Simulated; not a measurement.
# BiSb: electron bands

A single layer of BiSb with a hexagonal cell, 1.7 Å from its lowest to its highest nuclei, with a = 4.243 Å in the plane. These bands were computed with PBE (a plane-wave cutoff of 420 eV and 7 × 7 × 1 k-points). Zero is the top of the valence band.

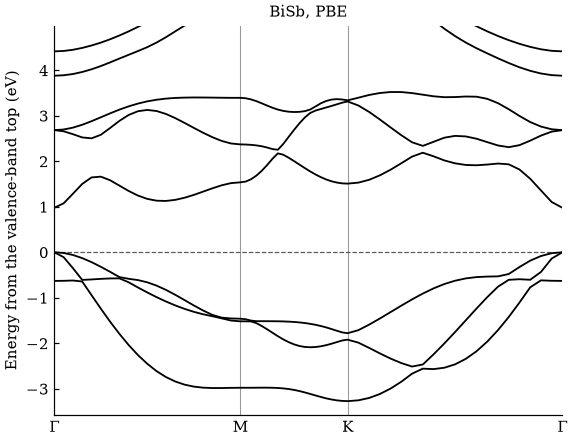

Both band edges lie at Γ on this path. The gap is 0.98 eV and direct on this path, to within 0.01 eV. The uppermost set of filled bands, three in number, spans 3.3 eV on these lines. PBE as a rule gives too small a gap, so the measured one is probably larger. Spin–orbit coupling is left out.

Cost of the run (SCF and bands, PBE, BiSb, 2 atoms, k-mesh 7×7×1, cutoff 420 eV): 5.8 s of wall time on 4 threads of Intel Xeon Platinum 8488C (Sapphire Rapids), shared host.
